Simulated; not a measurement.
# SiH+ (triplet): inputs that go wrong at distance Si1–H2 = 1.869 Å

3 inputs are run for SiH+ (triplet) as typed; the log has to tell whether the result can be used and what must change.

Program: an electronic-structure code, Gaussian basis. Level of theory: the settings change from run to run. These are calculated values, not measurements.

17 further runs of the same task are left out: 2 for a known fault of the program, 12 that didn't finish, 3 set aside as unsound or not needed.

**1. The geometry**

The geometry derives from a PBE0/def2-TZVP stationary point (not a proven minimum). One bond is set to the value named and the two fragments are kept rigid.

2 atoms, charge 1, spin multiplicity 3.

Atoms are counted from 1 here; the program's logs count them from 0.

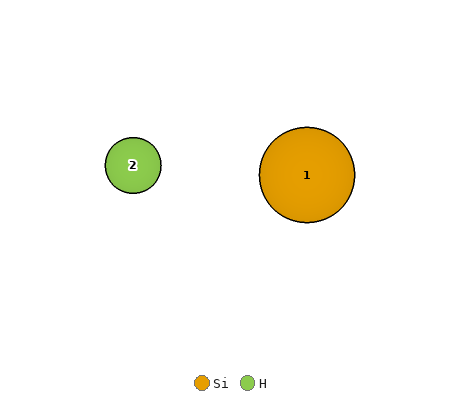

The geometry (silicon amber, hydrogen green); atoms are numbered from 1 in the order of the file.

**2. Attempt 1**

The input, in.yaml:

```yaml
crystal:
  periodic: [false, false, false]
  atoms:
    - {symbol: Si, position_ang: [0.000000, 0.000000, 0.000000]}
    - {symbol: H, position_ang: [0.000000, 0.000000, 1.869000]}
basis:
  gaussian: {orbitals: STO-3G}
total_charge: 1
magnetization: {spin_polarized: false, initial_magnetization: 2}
correlation: {method: ccsd_t, frozen_orbitals: {Si: 0}}
```

The run is started by

```console
$ dft run in.yaml --threads 1 --pin off --events-out ev --progress --plain --max-ram 2393MiB
```

The program printed:

```text
Functional definition: HF
  name "HF"
  cite "Fock, Z. Phys. 61, 126 (1930) doi:10.1007/BF01340294"
  parent pbe
  exchange = exact_x
  correlation = 0
Error: "frozen_orbitals" has no count for H
```

It took 0.03 s on 1 thread of Intel Xeon Platinum 8259CL at 2.50GHz, shared host.

What is wrong: The run was refused. The frozen-orbital counts are incomplete or too large. Fix: leave frozen_orbitals out, or give each element a count that its core has.

**3. Attempt 2**

The input, in.yaml:

```yaml
crystal:
  periodic: [false, false, false]
  atoms:
    - {symbol: Si, position_ang: [0.000000, 0.000000, 0.000000]}
    - {symbol: H, position_ang: [0.000000, 0.000000, 1.869000]}
basis:
  gaussian: {orbitals: aug-cc-pVDZ}
total_charge: 1
magnetization: {spin_polarized: false, initial_magnetization: 2}
correlation: {method: bccd, electrons: all, diis_vectors: 2}
frozen_core: true
```

Same command.

The program printed:

```text
Error: YAML parse error: error: line 11 column 1: unknown field `frozen_core`, expected one of crystal, accuracy, basis, kpoints, hamiltonian, magnetization, projection, total_charge, correlation, batch, efield, external_charges, scf, relax, neb, saddle, md, ramp, phonons, dielectric, real_time, elastic, magnetic_configurations, gw, evaluate, workflow, output, checkpoint, execution
  --> <input>:11:1
   |
 9 | magnetization: {spin_polarized: false, initial_magnetization: 2}
10 | correlation: {method: bccd, electrons: all, diis_vectors: 2}
11 | frozen_core: true
   | ^ unknown field `frozen_core`, expected one of crystal, accuracy, basis, kpoints, hamiltonian, magnetization, projection, total_charge, correlation, batch, efield, external_charges, scf, relax, neb, saddle, md, ramp, phonons, dielectric, real_time, elastic, magnetic_configurations, gw, evaluate, workflow, output, checkpoint, execution
```

Run time: 0.03 s. Hardware: 1 thread of Intel Xeon Platinum 8259CL at 2.50GHz, shared host.

Diagnosis: The run was refused. The input holds a key that the program doesn't read here. Fix: remove it or spell it as the reference does.

**4. Attempt 3**

The input, in.yaml:

```yaml
crystal:
  periodic: [false, false, false]
  atoms:
    - {symbol: Si, position_ang: [0.000000, 0.000000, 0.000000]}
    - {symbol: H, position_ang: [0.000000, 0.000000, 1.869000]}
basis:
  gaussian: {orbitals: aug-cc-pVDZ}
total_charge: 1
magnetization: {spin_polarized: false, initial_magnetization: 2}
correlation: {method: fic_mrcisd_q, electrons: valence, active_space: {window: {electrons: 2, orbitals: 1}}}
```

Launched as before.

The program printed:

```text
Functional definition: HF
  name "HF"
  cite "Fock, Z. Phys. 61, 126 (1930) doi:10.1007/BF01340294"
  parent pbe
  exchange = exact_x
  correlation = 0
363 factors; integrals over basis functions are off by at most 1.1e-3 eV
mean field evaluation 1: about -7865.8803 eV, gradient 4.4e0 eV
mean field evaluation 2: about -7865.8803 eV, gradient 4.4e0 eV
mean field evaluation 4: about -7866.1608 eV, gradient 4.1e-1 eV
mean field evaluation 8: about -7866.1809 eV, gradient 1.2e-1 eV
mean field evaluation 16: about -7865.7273 eV, gradient 4.9e0 eV
mean field -7866.18202114 eV, -289.0768573871 hartree, gradient 1.3e-6 eV, S^2 2.000000; 2 other end points of the search recorded, 0 dependent functions left out
reference -7866.18202114 eV, -289.0768573871 hartree; 8, 6 occupied and 28, 30 virtual orbitals, 363 factors
Error: 2 electrons in 1 orbitals form no window around the highest filled level of the reference
```

Run time: 0.33 s. Hardware: 1 thread of Intel Xeon Platinum 8259CL at 2.50GHz, shared host.

**Diagnosis.** The run stopped with an error. The active window can't be built from these electrons and orbitals. Cure: choose counts that fit the spin, the electrons and the basis.

**5. Summary**

```
attempt                      level                ended                                                               cause    time
      1     CCSD(T) on ROHF/STO-3G              refused               the frozen-orbital counts are incomplete or too large  0.03 s
      2   BCCD on ROHF/aug-cc-pVDZ              refused            the input holds a key that the program doesn't read here  0.03 s
      3  MRCISD+Q(2,1)/aug-cc-pVDZ  stopped by an error  the active window can't be built from these electrons and orbitals  0.33 s
```

2 refused, 1 stopped by an error.
